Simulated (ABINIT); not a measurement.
**Positron calculation, with input and output: Cu (part 1 of 2)**

- system: Cu (Cmcm, 2 atoms in the cell)
- method: Kohn-Sham DFT of a periodic cell, LDA, JTH PAW LDA v2.0, no spin polarisation (ABINIT 10.8.3)

The structure derives from a Materials Project entry.

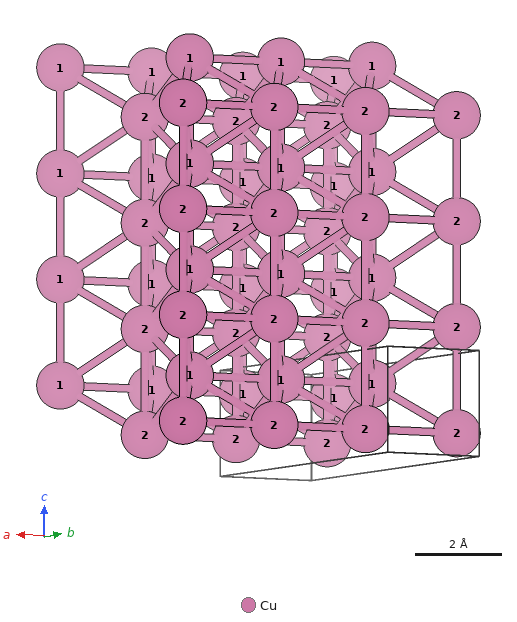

Figure 1. The structure as given in the input (ball-and-stick view of the cell 2 times as large as that of the calculation, set on its symmetry axes, repeated 3 × 1 × 4, seen at an oblique angle; atoms are numbered from 1 in the order of the input). An atom can appear more than once, as a periodic image. Near neighbours in the periodic cell (some may lie outside the picture): Cu has 10 Cu at 2.44 to 2.54 Å.

**Input**
```
ndtset 2

pp_dirpath "./"
pseudos "Cu.LDA_PW-JTH.xml"

acell 4.1588743484 4.1588743484 2.4754955235 Angstrom
rprim
     0.2929792025    -0.9561188142     0.0000000000
     0.2929792025     0.9561188142     0.0000000000
     0.0000000000     0.0000000000     1.0000000000
ntypat 1
znucl 29
natom 2
typat 1 1
chkprim 0
chksymtnons 0
tolsym 1.0e-6
xred
   0.8661333500   0.1338666500            3/4
   0.1338666500   0.8661333500            1/4

ecut 26.0
pawecutdg 48.0

ixc 7

nstep 80

iomode 3
prteig 0
prtebands 0
prtwf 0

kptopt1 1
ngkpt1 8 8 8
nshiftk1 1
shiftk1 0.0 0.0 0.0
nband1 23
occopt1 3
tsmear1 0.1 eV
tolvrs1 1.0e-10
prtden1 1

positron2 1
ixcpositron2 3
getden2 1
kptopt2 0
nkpt2 1
kpt2 0.0 0.0 0.0
nband2 1
occopt2 2
occ2 1.0
posocc2 1.0
toldfe2 1.0e-7
nline2 10
nnsclo2 2
optforces2 0
optstress2 0
prtden2 0
```

Run on 1 thread of AMD EPYC (Zen 5), 32 GiB of memory available, shared host.

Command:
```bash
abinit run.abi > log 2>&1
```

**Log**
```
.Version 10.8.3 of ABINIT
 DATASET    1 : space group Cm c m (# 63); Bravais oC (1-face-center ortho.)
================================================================================
 Values of the parameters that define the memory need for DATASET  1.
     intxc =       0    ionmov =       0      iscf =      17    lmnmax =      18
     lnmax =       6     mgfft =      40  mpssoang =       3    mqgrid =    3001
     natom =       2  nloc_mem =       2    nspden =       1   nspinor =       1
    nsppol =       1      nsym =       8    n1xccc =       1    ntypat =       1
    occopt =       3   xclevel =       1
       mpw =        1048          nfft =       38400          nkpt =         105
 PAW method is used; the additional fine FFT grid is defined by:
   mgfftf=        50    nfftf =     75000
================================================================================
================================================================================

 DATASET    2 : space group Cm c m (# 63); Bravais oC (1-face-center ortho.)
================================================================================
 Values of the parameters that define the memory need for DATASET  2.
     intxc =       0    ionmov =       0      iscf =      17    lmnmax =      18
     lnmax =       6     mgfft =      40  mpssoang =       3    mqgrid =    3001
     natom =       2  nloc_mem =       2    nspden =       1   nspinor =       1
    nsppol =       1      nsym =       8    n1xccc =       1    ntypat =       1
    occopt =       2   xclevel =       1
       mpw =         512          nfft =       38400          nkpt =           1
 PAW method is used; the additional fine FFT grid is defined by:
   mgfftf=        50    nfftf =     75000
================================================================================
================================================================================

--------------------------------------------------------------------------------
------------- Echo of variables that govern the present computation ------------
--------------------------------------------------------------------------------
 -outvars: echo values of preprocessed input variables --------
            acell      7.8591335105E+00  7.8591335105E+00  4.6780085653E+00 Bohr
              amu      6.35460000E+01
          chkprim           0
      chksymtnons           0
             ecut      2.60000000E+01 Hartree
           getden1          0
           getden2          1
                       outvar_i_n : Printing only first  50 k-points.
              ixc           7
      ixcpositron1          1
      ixcpositron2          3
           jdtset        1    2
                       outvar_i_n : Printing only first  50 k-points.
           kptopt1          1
           kptopt2          0
         kptrlatt        8    0    0      0    8    0      0    0    8
          kptrlen1     3.68410027E+01
          kptrlen2     3.00000000E+01
            natom           2
            nband1         23
            nband2          1
           ndtset           2
            ngfft          40      40      24
          ngfftdg          50      50      30
             nkpt1        105
             nkpt2          1
            nline1          4
            nline2         10
           nnsclo1          0
           nnsclo2          2
            nstep          80
             nsym           8
           ntypat           1
                       prtocc : prtvol=0, do not print more k-points.
           occopt1          3
           occopt2          2
        optforces1          2
        optforces2          0
        optstress1          1
        optstress2          0
        pawecutdg      4.80000000E+01 Hartree
         positron1          0
         positron2          1
           prtden1          1
           prtden2          0
        prtebands           0
           prteig           0
            prtwf           0
            rprim      2.9297920250E-01 -9.5611881420E-01  0.0000000000E+00
                       2.9297920250E-01  9.5611881420E-01  0.0000000000E+00
                       0.0000000000E+00  0.0000000000E+00  1.0000000000E+00
           shiftk1     0.00000000E+00  0.00000000E+00  0.00000000E+00
           shiftk2     5.00000000E-01  5.00000000E-01  5.00000000E-01
          spgroup          63
           toldfe1     0.00000000E+00 Hartree
           toldfe2     1.00000000E-07 Hartree
           tolsym      1.00000000E-06
           tolvrs1     1.00000000E-10
           tolvrs2     0.00000000E+00
           tsmear1     3.67493222E-03 Hartree
           tsmear2     1.00000000E-02 Hartree
            typat      1  1
           useylm           1
                       outvars : Printing only first  50 k-points.
           xangst      1.2184636899E+00 -2.9117692036E+00  1.8566216426E+00
                       1.2184636899E+00  2.9117692036E+00  6.1887388087E-01
            xcart      2.3025626683E+00 -5.5024463367E+00  3.5085064240E+00
                       2.3025626683E+00  5.5024463367E+00  1.1695021413E+00
             xred      8.6613335000E-01  1.3386665000E-01  7.5000000000E-01
                       1.3386665000E-01  8.6613335000E-01  2.5000000000E-01
            znucl       29.00000

================================================================================

 chkinp: Checking input parameters for consistency, jdtset=   1.

 chkinp: Checking input parameters for consistency, jdtset=   2.

================================================================================
== DATASET  1 ==================================================================

--- !DatasetInfo
iteration_state: {dtset: 1, }
dimensions: {natom: 2, nkpt: 105, mband: 23, nsppol: 1, nspinor: 1, nspden: 1, mpw: 1048, }
cutoff_energies: {ecut:  26.0, pawecutdg:  48.0, }
electrons: {nelect:   3.80000000E+01, charge:   0.00000000E+00, occopt:   3.00000000E+00, tsmear:   3.67493222E-03, }
meta: {optdriver: 0, ionmov: 0, optcell: 0, iscf: 17, paral_kgb: 0, }
...

 Exchange-correlation functional for the present dataset will be:
  LDA: Perdew-Wang 92 LSD fit to Ceperley-Alder data - ixc=7
  J.P.Perdew and Y.Wang, PRB 45, 13244 (1992)

 Real(R)+Recip(G) space primitive vectors, cartesian coordinates (Bohr,Bohr^-1):
 R(1)=  2.3025627 -7.5142654  0.0000000  G(1)=  0.2171494 -0.0665401  0.0000000
 R(2)=  2.3025627  7.5142654  0.0000000  G(2)=  0.2171494  0.0665401  0.0000000
 R(3)=  0.0000000  0.0000000  4.6780086  G(3)=  0.0000000  0.0000000  0.2137662
 Unit cell volume ucvol=  1.6187844E+02 bohr^3
 Angles (23,13,12)=  9.00000000E+01  9.00000000E+01  1.45927198E+02 degrees

 Coarse grid specifications (used for wave-functions):

 getcut: wavevector=  0.0000  0.0000  0.0000  ngfft=  40  40  24
         ecut(hartree)=     26.000   => boxcut(ratio)=   2.21900

 getcut : COMMENT -
  Note that boxcut > 2.2 ; recall that boxcut=Gcut(box)/Gcut(sphere) = 2
  is sufficient for exact treatment of convolution.
  Such a large boxcut is a waste : you could raise ecut
  e.g. ecut=   32.005888 Hartrees makes boxcut=2

 Fine grid specifications (used for densities):

 getcut: wavevector=  0.0000  0.0000  0.0000  ngfft=  50  50  30
         ecut(hartree)=     48.000   => boxcut(ratio)=   2.04035

--- Pseudopotential description ------------------------------------------------
- pspini: atom type   1  psp file is ./Cu.LDA_PW-JTH.xml
 Pseudopotential format is: paw10
 basis_size (lnmax)=  6 (lmn_size= 18), orbitals=   0   0   1   1   2   2
 Spheres core radius: rc_sph= 2.00090475
 Shapefunction is SIN type: shapef(r)=[sin(pi*r/rshp)/(pi*r/rshp)]**2
 Radius for shape functions =  1.80603571
 Compensation charge density is not taken into account in XC energy/potential

   2.76159396E+03                                ecore*ucvol(ha*bohr**3)
--------------------------------------------------------------------------------

================================================================================

--- !BeginCycle
iteration_state: {dtset: 1, }
solver: {iscf: 17, nstep: 80, nline: 4, wfoptalg: 10, }
tolerances: {tolvrs: 1.00E-10, }
...

     iter   Etot(hartree)      deltaE(h)  residm     nres2
 ETOT  1  -392.01936714205    -3.920E+02 3.702E+01 2.588E+01
 ETOT  2  -396.21645460348    -4.197E+00 1.373E-01 8.871E+00
 ETOT  3  -396.22933693781    -1.288E-02 1.340E-01 2.531E+01
 ETOT  4  -396.19731238268     3.202E-02 1.941E-02 3.433E-01
 ETOT  5  -396.19657263883     7.397E-04 2.129E-02 1.295E-01
 ETOT  6  -396.19622477133     3.479E-04 2.049E-03 7.941E-04
 ETOT  7  -396.19623488020    -1.011E-05 2.766E-03 4.577E-03
 ETOT  8  -396.19622647636     8.404E-06 6.015E-04 2.168E-04
 ETOT  9  -396.19622638333     9.303E-08 2.733E-04 1.757E-05
 ETOT 10  -396.19622633589     4.744E-08 3.950E-04 4.953E-07
 ETOT 11  -396.19622633809    -2.207E-09 8.909E-05 1.228E-07
 ETOT 12  -396.19622633811    -2.052E-11 2.195E-04 2.104E-08
 ETOT 13  -396.19622633811     2.842E-12 5.732E-05 1.795E-08
 ETOT 14  -396.19622633808     3.104E-11 1.413E-04 4.665E-10
 ETOT 15  -396.19622633808    -3.183E-12 3.419E-05 7.610E-11

 At SCF step   15       nres2   =  7.61E-11 < tolvrs=  1.00E-10 =>converged.

 Cartesian components of stress tensor (hartree/bohr^3)
  sigma(1 1)=  2.26222919E-04  sigma(3 2)=  0.00000000E+00
  sigma(2 2)=  2.73216354E-04  sigma(3 1)=  0.00000000E+00
  sigma(3 3)=  2.66905962E-04  sigma(2 1)=  0.00000000E+00

--- !ResultsGS
iteration_state: {dtset: 1, }
comment   : Summary of ground state results
lattice_vectors:
- [  2.3025627,  -7.5142654,   0.0000000, ]
- [  2.3025627,   7.5142654,   0.0000000, ]
- [  0.0000000,   0.0000000,   4.6780086, ]
lattice_lengths: [   7.85913,    7.85913,    4.67801, ]
lattice_angles: [ 90.000,  90.000, 145.927, ] # degrees, (23, 13, 12)
lattice_volume:   1.6187844E+02
convergence: {deltae: -3.183E-12, res2:  7.610E-11, residm:  3.419E-05, diffor: null, }
etotal    :  -3.96196226E+02
entropy   :   0.00000000E+00
fermie    :   2.48981428E-01
cartesian_stress_tensor: # hartree/bohr^3
- [  2.26222919E-04,   0.00000000E+00,   0.00000000E+00, ]
- [  0.00000000E+00,   2.73216354E-04,   0.00000000E+00, ]
- [  0.00000000E+00,   0.00000000E+00,   2.66905962E-04, ]
pressure_GPa:  -7.5156E+00
xred      :
- [  8.6613E-01,   1.3387E-01,   7.5000E-01, Cu]
- [  1.3387E-01,   8.6613E-01,   2.5000E-01, Cu]
cartesian_forces: # hartree/bohr
- [  1.07947878E-19,   1.04605593E-03,  -6.74527115E-31, ]
- [ -1.07947878E-19,  -1.04605593E-03,   6.74527115E-31, ]
force_length_stats: {min:   1.04605593E-03, max:   1.04605593E-03, mean:   1.04605593E-03, }
...

 Integrated electronic density in atomic spheres:
 ------------------------------------------------
 Atom  Sphere_radius  Integrated_density
    1        2.00090         17.39155195
    2        2.00090         17.39155195

================================================================================

 ----iterations are completed or convergence reached----

 Mean square residual over all n,k,spin=   52.612E-09; max=  34.186E-06
 reduced coordinates (array xred) for    2 atoms
       0.866133350000      0.133866650000      0.750000000000
       0.133866650000      0.866133350000      0.250000000000
 rms dE/dt=  6.4179E-03; max dE/dt=  7.8603E-03; dE/dt below (all hartree)
    1       0.007860341916     -0.007860341916      0.000000000000
    2      -0.007860341916      0.007860341916     -0.000000000000

 cartesian coordinates (angstrom) at end:
    1      1.21846368989194    -2.91176920362745     1.85662164262500
    2      1.21846368989194     2.91176920362745     0.61887388087500

 cartesian forces (hartree/bohr) at end:
    1      0.00000000000000     0.00104605593290    -0.00000000000000
    2     -0.00000000000000    -0.00104605593290     0.00000000000000
 frms,max,avg= 6.0394067E-04 1.0460559E-03   0.000E+00  0.000E+00  0.000E+00 h/b
```

The ABINIT run behind this (2 atoms in its input) took 61 s of wall time on one thread of AMD EPYC 9R45 (Zen 5). The machine was shared with other jobs.
